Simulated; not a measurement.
**Run report: Cs2AgMoF6, single-point calculation**

- system: Cs2AgMoF6 (Fm-3m, 10 atoms in the cell)
- method: DFT PBE, scalar-relativistic, plane waves, PAW, spin-polarised

The structure derives from a Materials Project entry. Figures and captions count atoms from 1; the log counts them from 0 in places.

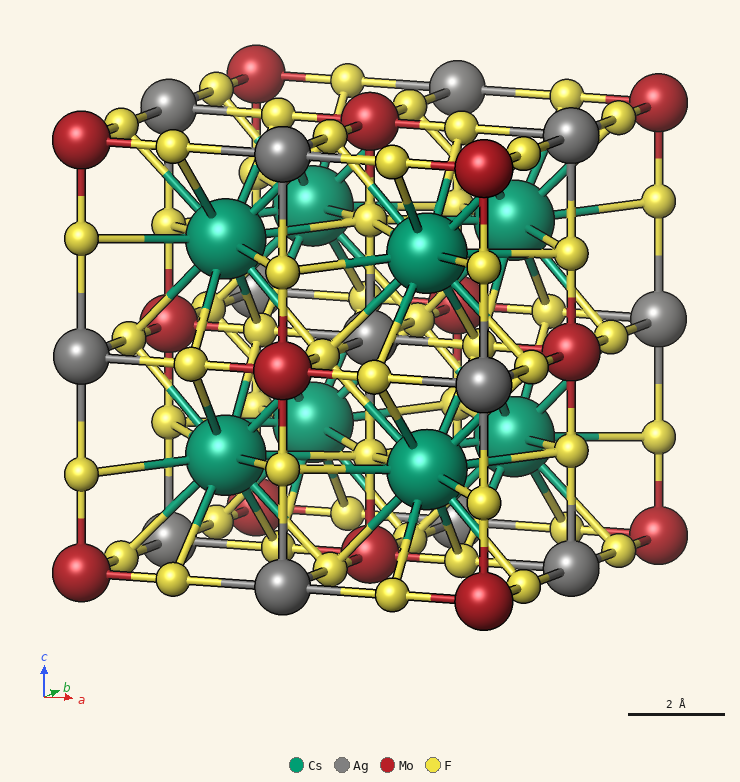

**Figure 1.** The structure as given in the input (ball-and-stick view of the cell 4 times as large as that of the calculation, set on its symmetry axes, seen slightly off an axis). An atom can appear more than once, as a periodic image.

Input file
```yaml
crystal:
  lattice:
    - [0.0, 4.5892488263, 4.5892488263]
    - [4.5892488263, 0.0, 4.5892488263]
    - [4.5892488263, 4.5892488263, 0.0]
  atoms:
    - { symbol: Cs, position: [0.25, 0.25, 0.25] }
    - { symbol: Cs, position: [0.75, 0.75, 0.75] }
    - { symbol: Ag, position: [0.5, 0.5, 0.5] }
    - { symbol: Mo, position: [0.0, 0.0, 0.0], spin: 1.0 }
    - { symbol: F, position: [0.227605, 0.227605, 0.772395] }
    - { symbol: F, position: [0.227605, 0.772395, 0.772395] }
    - { symbol: F, position: [0.772395, 0.772395, 0.227605] }
    - { symbol: F, position: [0.227605, 0.772395, 0.227605] }
    - { symbol: F, position: [0.772395, 0.227605, 0.772395] }
    - { symbol: F, position: [0.772395, 0.227605, 0.227605] }
magnetization:
  spin_polarized: true
basis:
  ecutwfc: 420
  fft_grid_basis: typed
kpoints:
  mp_grid: { grid: [6, 6, 6] }
hamiltonian:
  xc: pbe
  pseudopotentials: { kind: paw }
scf:
  occupations: { method: gaussian, width: 0.05 }
output:
  forces: true
  stress: true
  eigenvalues: true
  bader: true
  write_density: true
  volumetric_format: npy
  populations: true
  elf: true
```

Launched with:
```bash
dft run input.yaml --threads 2 --pin off --max-ram 4096MiB --backend cpu --events-out ev --progress --plain --runs-dir out
```

What the program printed
```
Engine: dft, x86_64-unknown-linux-gnu
Pseudopotentials: kind: paw
Pseudopotential: Cs, paw, valence charge 9, recommended cutoff 420 eV (normal), Cs.paw
Pseudopotential: Ag, paw, valence charge 19, recommended cutoff 420 eV (normal), Ag.paw
Pseudopotential: Mo, paw, valence charge 14, recommended cutoff 420 eV (normal), Mo.paw
Pseudopotential: F, paw, valence charge 7, recommended cutoff 420 eV (normal), F.paw
Functional definition: PBE
  parameter kappa = 0.804
  parameter beta = 0.06672455060314922
  exchange = pbe_x(kappa = kappa, mu = beta*pi^2/3)
  correlation = pbe_c(beta = beta)
Crystal: 10 atoms, lattice volume = 193.310 Å³
Basis set: ecut = 420 eV, 3767 PW (Γ), exchange–correlation on 90×90×90 points (8 copies of the dense FFT grid, shifted against one another)
Bands: 57, of which v1, the nominal top of the filled ones, is band 47 counted from 1 (46 counted from 0)
Symmetry: 48 space group operations
Space group: Fm-3m (ITA 225), of the structure as read, at distance tolerance 5.8e-5 Å
Magnetic group: BNS 225.116 (UNI 1618), of the structure as read, at distance tolerance 5.8e-5 Å
k-points: 16 of 216
Non-local potential: Cs, projectors of the file, l = 0: 3, l = 1: 2, l = 2: 2, l = 3: 2
Non-local potential: Ag, projectors of the file, l = 0: 3, l = 1: 2, l = 2: 2, l = 3: 1
Non-local potential: Mo, projectors of the file, l = 0: 3, l = 1: 2, l = 2: 2, l = 3: 1
Non-local potential: F, projectors of the file, l = 0: 2, l = 1: 2, l = 2: 1
PAW form: soft (Blöchl's): semilocal exchange-correlation on the pseudo side does not see the compensation charge
PAW one-centre angular grid: Cs, 194 points (default); XC on 64 Gauss nodes
PAW one-centre angular grid: Ag, 590 points (default); XC on 64 Gauss nodes
PAW one-centre angular grid: Mo, 590 points (default); XC on 64 Gauss nodes
PAW one-centre angular grid: F, 110 points (default); XC on 64 Gauss nodes
Initial density: superposition of atomic densities (chi_scale 0.1, normalization cell, long waves kept (reshape's long-wave potential 0.02 eV rms))
Starting moments: Σ|m| = 1 μB on 1 of 10 sites
Initial wavefunctions: pseudopotential atomic-orbital guess
Functional: x = pbe(κ = 0.804, μ = 0.2195149727645171), c = pbe(β = 0.06672455060314922)
SCF iter   1: F=—  HF=-28756.872196 eV  |F-HF|=—  |Δ(HF+E_count)|=         —  Δρ=8.20e-2 (↑7.99e-2 ↓8.20e-2)  dr2=5.72e1  dr2_m=1.62e-1  M=1.566 μB ∫|m|=1.629 μB  β_m=0.30  ethr=3.10e-3  ⟨swp⟩=8.6  Hψ=7718  notcnv=0  defer=3
Mixer restart at iter 1: flushing history
preconditioner: auto → Kerker (q_TF=auto, 2.415 Å⁻¹)  [metal: Δε(μ)=0.008 eV  Ē_g=11.718 eV  σ=0.050 eV  W_gap=0.09  n_scr=58 (ndim 8)  ℏωp=22.8 eV  f_vac=0.012  D(μ)=14.47/eV (n_scr^D=168)]
spin=Collinear: Kerker preconditioning applied to the charge; magnetization (m = ρ↑ − ρ↓) channel mixes plain (no charge-response kernel on spin).
SCF iter   2: F=—  HF=-28747.666100 eV  |F-HF|=—  |Δ(HF+E_count)|=    9.21e0  Δρ=3.69e-2 (↑3.37e-2 ↓3.69e-2)  dr2=1.43e1  dr2_m=5.06e-1  M=2.500 μB ∫|m|=2.531 μB  β_m=0.40  ethr=3.10e-3  ⟨swp⟩=3.3  Hψ=3990  notcnv=0  defer=116
SCF iter   3: F=—  HF=-28745.238022 eV  |F-HF|=—  |Δ(HF+E_count)|=    2.43e0  Δρ=2.22e-2 (↑2.22e-2 ↓1.79e-2)  dr2=2.55e0  dr2_m=4.03e-1  M=2.991 μB ∫|m|=3.048 μB  β_m=0.66  ethr=3.10e-3  ⟨swp⟩=3.3  Hψ=3976  notcnv=0  defer=122
SCF iter   4: F=—  HF=-28744.446105 eV  |F-HF|=—  |Δ(HF+E_count)|=   7.92e-1  Δρ=6.17e-3 (↑6.17e-3 ↓4.29e-3)  dr2=4.82e-1  dr2_m=9.59e-3  M=3.000 μB ∫|m|=3.089 μB  β_m=0.65  ethr=2.74e-3  ⟨swp⟩=2.7  Hψ=3323  notcnv=0  defer=146
SCF iter   5: F=—  HF=-28744.327891 eV  |F-HF|=—  |Δ(HF+E_count)|=   1.18e-1  Δρ=4.58e-3 (↑4.58e-3 ↓2.87e-3)  dr2=1.71e-1  dr2_m=1.10e-2  M=3.000 μB ∫|m|=3.095 μB  β_m=0.83  ethr=5.19e-4  ⟨swp⟩=2.6  Hψ=2436  notcnv=0  defer=162
SCF iter   6: F=—  HF=-28744.283597 eV  |F-HF|=—  |Δ(HF+E_count)|=   4.43e-2  Δρ=1.15e-3 (↑1.15e-3 ↓1.04e-3)  dr2=6.75e-3  dr2_m=4.90e-4  M=3.000 μB ∫|m|=3.095 μB  β_m=0.86  ethr=1.83e-4  ⟨swp⟩=3.2  Hψ=3173  notcnv=0  defer=162
SCF iter   7: F=—  HF=-28744.285640 eV  |F-HF|=—  |Δ(HF+E_count)|=   2.04e-3  Δρ=4.33e-4 (↑4.33e-4 ↓3.87e-4)  dr2=2.22e-3  dr2_m=9.47e-6  M=3.000 μB ∫|m|=3.095 μB  β_m=0.93  ethr=7.25e-6  ⟨swp⟩=2.0  Hψ=3520  notcnv=0  defer=162
SCF iter   8: F=—  HF=-28744.285820 eV  |F-HF|=—  |Δ(HF+E_count)|=   1.79e-4  Δρ=2.41e-4 (↑2.41e-4 ↓1.67e-4)  dr2=2.20e-4  dr2_m=2.65e-5  M=3.000 μB ∫|m|=3.094 μB  β_m=0.96  ethr=2.39e-6  ⟨swp⟩=2.0  Hψ=2497  notcnv=0  defer=162
SCF iter   9: F=—  HF=-28744.285958 eV  |F-HF|=—  |Δ(HF+E_count)|=   1.38e-4  Δρ=4.61e-5 (↑4.55e-5 ↓4.61e-5)  dr2=3.68e-5  dr2_m=1.75e-7  M=3.000 μB ∫|m|=3.094 μB  β_m=0.98  ethr=2.36e-7  ⟨swp⟩=2.0  Hψ=2817  notcnv=0  defer=170
SCF iter  10: F=—  HF=-28744.286288 eV  |F-HF|=—  |Δ(HF+E_count)|=   3.30e-4  Δρ=2.05e-5 (↑2.05e-5 ↓1.76e-5)  dr2=4.62e-6  dr2_m=8.14e-8  M=3.000 μB ∫|m|=3.094 μB  β_m=0.99  ethr=3.96e-8  ⟨swp⟩=2.0  Hψ=2801  notcnv=0  defer=172
SCF iter  11: F=—  HF=-28744.286289 eV  |F-HF|=—  |Δ(HF+E_count)|=   6.61e-7  Δρ=6.44e-6 (↑6.27e-6 ↓6.44e-6)  dr2=8.93e-7  dr2_m=3.84e-9  M=3.000 μB ∫|m|=3.094 μB  β_m=1.00  ethr=4.97e-9  ⟨swp⟩=2.0  Hψ=2710  notcnv=0  defer=172
SCF iter  12: F=—  HF=-28744.286289 eV  |F-HF|=—  |Δ(HF+E_count)|=   1.23e-7  Δρ=2.68e-6 (↑2.68e-6 ↓2.51e-6)  dr2=1.34e-7  dr2_m=2.42e-10  M=3.000 μB ∫|m|=3.094 μB  β_m=1.00  ethr=9.60e-10  ⟨swp⟩=2.1  Hψ=2743  notcnv=0  defer=172
SCF iter  13: F=-28744.286289 eV  HF=-28744.286289 eV  |F-HF|=1.59e-9  |Δ(HF+E_count)|=   5.44e-8  Δρ=1.42e-6 (↑1.17e-6 ↓1.42e-6)  dr2=1.13e-8  dr2_m=8.90e-11  M=3.000 μB ∫|m|=3.094 μB  ethr=1.08e-10  ⟨swp⟩=12.7  Hψ=7936  notcnv=0
SCF 1 converged in 13 iterations: F = -28744.286289 eV  dr2 = 1.13e-8
  greatest PAW one-centre occupation: 1.000 electrons in one spin orbital (limit 2), on the Ag atom at site 2 (counted from 0), in its partial waves of l = 0
```

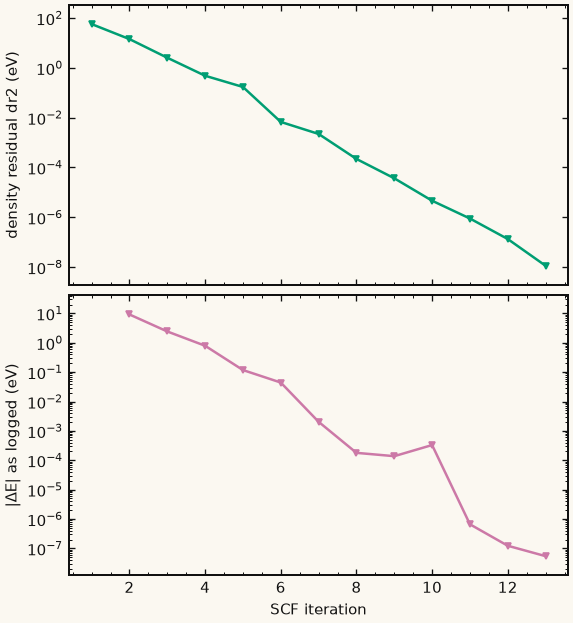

**Figure 2.** Convergence of the self-consistent field: density residual dr2 and size of the energy change against the SCF iteration. The residual falls at every step.

```
SCF converged after 13 iterations
Magnetization: 3.0000 μB (48.0000 up, 45.0000 down)
Absolute magnetization: 3.1028 μB (∫|ρ↑−ρ↓|, with the PAW one-centre terms)
Spin contamination: 0.0075 ħ² per cell (⟨S²⟩ above its minimum at these occupations)
Per-site moments (μB) at R_I (Å): [(0.0008786566564119228, 1.341281932923741), (0.0008786566564117631, 1.341281932923741), (-0.0022713935144984287, 1.0313229580829906), (1.7172395787076697, 0.8617421827657595), (0.04143486965463608, 0.8617421827657595), (0.04143486965463582, 0.8617421827657595), (0.04143486965463587, 0.8617421827657595), (0.0414348696546361, 0.8617421827657595), (0.04143486965463615, 0.8617421827657595), (0.041434869654636025, 0.8617421827657595)]
Free energy (F): -28744.286289 eV
Harris-Foulkes:  -28744.286289 eV  (|F-HF|=1.59e-9)
Internal energy: -28744.286289 eV  (E = F + TS)
E sigma→0 (E₀):  -28744.286289 eV
Fermi energy:    7.751200 eV
--- Per-component energies (eV) ---
  E_band       = -861.961146
  E_kinetic    = 2489.804849
  E_local      = -9604.418656  (includes V_loc(G=0)·N_el)
  E_nonlocal   = 731.770144
  E_hartree    = 3923.361667
  E_xc         = -1192.942599
  E_vxc        = -1326.069964  (∫ρ·V_xc dr)
  E_paw        = -18444.317612  (= ΣΔE_a)
  E_vpaw       = -999.782928  (= ΣTr[D̂ρ^β])
  E_aug_tail   = 0.012643  (compensation charges beyond the density's cutoff)
  E_ewald      = -6647.556725
  E_smearing   = -0.000000  (= −TS)
  E_closure    = -0.000000  (closes the sum)
  Σ components = -28744.286289   (vs F -28744.286289, Δ=0.00e0)
--- Forces (eV/Å), atoms counted from 1 ---
  atom   1  Cs     0.00000000     0.00000000     0.00000000
  atom   2  Cs    -0.00000000     0.00000000    -0.00000000
  atom   3  Ag     0.00000000     0.00000000     0.00000000
  atom   4  Mo    -0.00000000     0.00000000     0.00000000
  atom   5  F      0.00000000     0.00000000    -0.14530355
  atom   6  F      0.14530355    -0.00000000    -0.00000000
  atom   7  F      0.00000000    -0.00000000     0.14530355
  atom   8  F     -0.00000000    -0.14530355     0.00000000
  atom   9  F      0.00000000     0.14530355     0.00000000
  atom  10  F     -0.14530355     0.00000000    -0.00000000
  max |Σ_I F_I| component: 2.81e-17 eV/Å
--- Stress (GPa, compression-positive) ---
       -0.521481       0.000000      -0.000000
        0.000000      -0.521481       0.000000
       -0.000000       0.000000      -0.521481
  P = ⅓ Tr σ = -0.5215 GPa (-5.215 kbar)
--- Band table (eV; the first three rows and the last of 32) ---
  k-point 0 ↑: bands = ["-83.5318", "-54.8479", "-47.0877", "-47.0877", "-47.0877", "-29.0735", "-29.0735", "-29.0735", "-16.6425", "-16.4154", "-16.4154", "-16.2486", "-16.2486", "-16.2486", "-14.2041", "-14.1986", "-1.6055", "-1.6055", "-1.6055", "-1.1683", "-1.1683", "-1.1683", "0.2798", "0.4283", "0.4283", "1.6560", "1.6560", "1.6560", "1.7537", "1.7537", "1.7537", "2.4045", "2.4045", "2.4045", "2.6288", "2.6288", "2.6288", "2.8099", "2.8099", "2.8099", "3.9664", "3.9664", "3.9664", "4.4479", "4.4479", "7.1488", "7.1488", "7.1488", "8.2966", "10.4077", "10.4077", "11.4860", "11.4860", "11.4860", "11.6762", "11.6762", "12.8610"]
  k-point 1 ↑: bands = ["-83.5318", "-54.8479", "-47.0877", "-47.0877", "-47.0877", "-29.0735", "-29.0735", "-29.0735", "-16.6280", "-16.4173", "-16.4173", "-16.2600", "-16.2469", "-16.2469", "-14.2084", "-14.2031", "-1.5593", "-1.5593", "-1.5051", "-1.1757", "-1.1757", "-1.1307", "0.3526", "0.4642", "0.4642", "1.5507", "1.5934", "1.5934", "1.6324", "1.7190", "1.7190", "2.3576", "2.3576", "2.4219", "2.4660", "2.5792", "2.5792", "2.7864", "2.7864", "2.7913", "3.9942", "4.0005", "4.0005", "4.5356", "4.5356", "7.1441", "7.1481", "7.1481", "8.5484", "10.3004", "10.3004", "11.4086", "11.7459", "11.7459", "11.8501", "11.8501", "13.2550"]
  k-point 2 ↑: bands = ["-83.5318", "-54.8479", "-47.0877", "-47.0877", "-47.0877", "-29.0736", "-29.0735", "-29.0735", "-16.5958", "-16.4210", "-16.4210", "-16.2861", "-16.2435", "-16.2435", "-14.2166", "-14.2126", "-1.4436", "-1.4436", "-1.2683", "-1.2114", "-1.2114", "-1.0565", "0.5381", "0.5467", "0.5467", "1.2955", "1.3808", "1.4538", "1.4538", "1.6418", "1.6418", "2.1402", "2.2760", "2.2760", "2.4633", "2.5011", "2.5011", "2.7349", "2.7349", "2.7469", "4.0516", "4.0619", "4.0619", "4.7010", "4.7010", "7.1354", "7.1451", "7.1451", "9.0766", "10.1350", "10.1350", "11.3394", "12.2885", "12.2885", "12.3504", "12.3504", "13.7089"]
  k-point 15 ↓: bands = ["-83.5333", "-53.1182", "-47.0892", "-47.0892", "-47.0892", "-27.1833", "-27.1833", "-27.1833", "-16.4855", "-16.3769", "-16.3468", "-16.1770", "-16.1683", "-16.1670", "-14.2258", "-14.2227", "-1.3430", "-1.2837", "-1.2645", "-1.1264", "-1.0110", "-0.9300", "0.4275", "0.6270", "0.7292", "1.4157", "1.4290", "1.6365", "1.6469", "1.7437", "1.8126", "2.2256", "2.3915", "2.4308", "2.4788", "2.5139", "2.5725", "2.5786", "2.7111", "2.8662", "4.0599", "4.1318", "4.1610", "4.5459", "4.6466", "8.8752", "9.4299", "9.4560", "9.4782", "11.2558", "11.7397", "12.0266", "12.3534", "12.4958", "12.5826", "13.1591", "13.4922"]
--- Löwdin populations: 10 sites ---
  site symbol       q [e]    m [muB]
     0     Cs      8.1274     0.0077
     1     Cs      8.1274     0.0077
     2     Ag     18.2473    -0.0045
     3     Mo     12.5956     2.6708
     4      F      7.5927     0.0436
     5      F      7.5927     0.0436
     6      F      7.5927     0.0436
     7      F      7.5927     0.0436
     8      F      7.5927     0.0436
     9      F      7.5927     0.0436
  spilling = 0.003720 (of n_electrons = 93.000000)
--- Bader charges: 10 sites ---
  site symbol  charge [e]  shift [e]    m [muB]
     0     Cs      0.9099     0.0000     0.0044
     1     Cs      0.9099     0.0000     0.0044
     2     Ag      0.7921     0.0002    -0.0019
     3     Mo      1.9824     0.0003     2.5731
     4      F     -0.7657     0.0000     0.0700
     5      F     -0.7657     0.0000     0.0700
     6      F     -0.7657     0.0000     0.0700
     7      F     -0.7657     0.0000     0.0700
     8      F     -0.7657     0.0000     0.0700
     9      F     -0.7657     0.0000     0.0700
  estimated error of the sums over rays = 3.7e-4 e
```

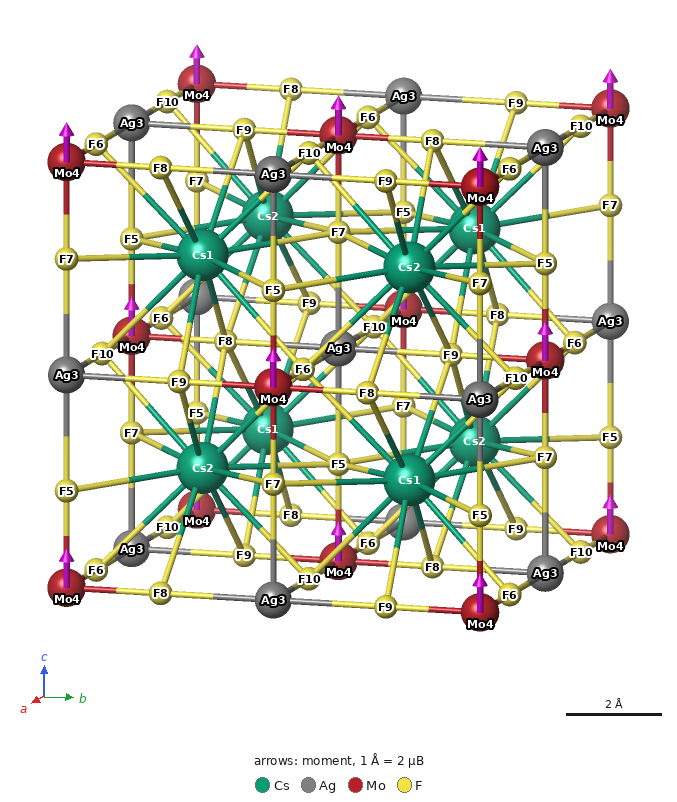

**Figure 3.** Magnetic moments of the sites as pink arrows (ball-and-stick view of the cell 4 times as large as that of the calculation, set on its symmetry axes, seen slightly off an axis; atoms are numbered from 1 in the order of the input); small moments hardly show. The run is collinear, so the axis drawn is arbitrary. Site moments: Mo4 (1.72 μB). They are counted near the atoms and needn't add up to the moment of the cell.

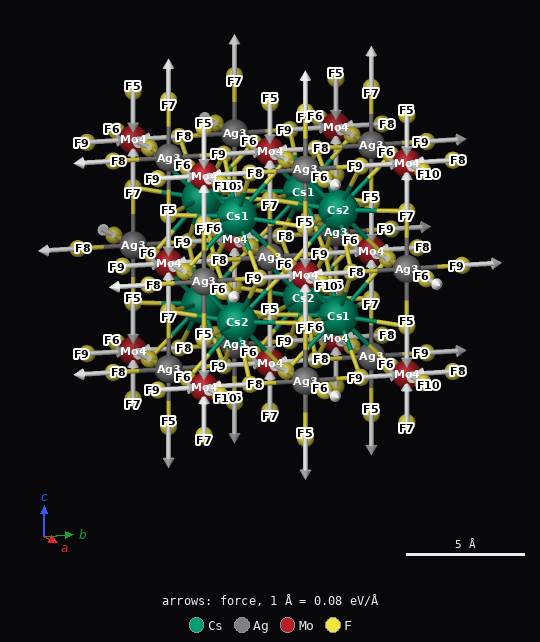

**Figure 4.** Forces on the atoms as white arrows (ball-and-stick view of the cell 4 times as large as that of the calculation, set on its symmetry axes, seen slightly off an axis; bonded neighbours outside the cell are drawn too; atoms are numbered from 1 in the order of the input). The largest act on all 6 F atoms (0.15 eV/Å). The geometry is not a stationary point of this energy.

Results in brief

```csv
quantity,value
outcome,converged
space group (tolerance 0.01 Å),Fm-3m (225)
electrons treated,93
free energy,−28744.2863 eV
Fermi energy,7.751 eV
gap on the k-point mesh,1.10 eV
net moment of the cell,3.00 μB
integrated absolute moment,3.10 μB
pressure,−0.52 GPa
largest force (length of the vector),0.145 eV/Å
hardware,"2 threads of Intel Xeon @ 2.50GHz (Skylake/Cascade Lake), 189 GiB of memory available, shared host"
wall time,1.8 min (CPU time 3.5 min)
peak memory,0.73 GiB
```
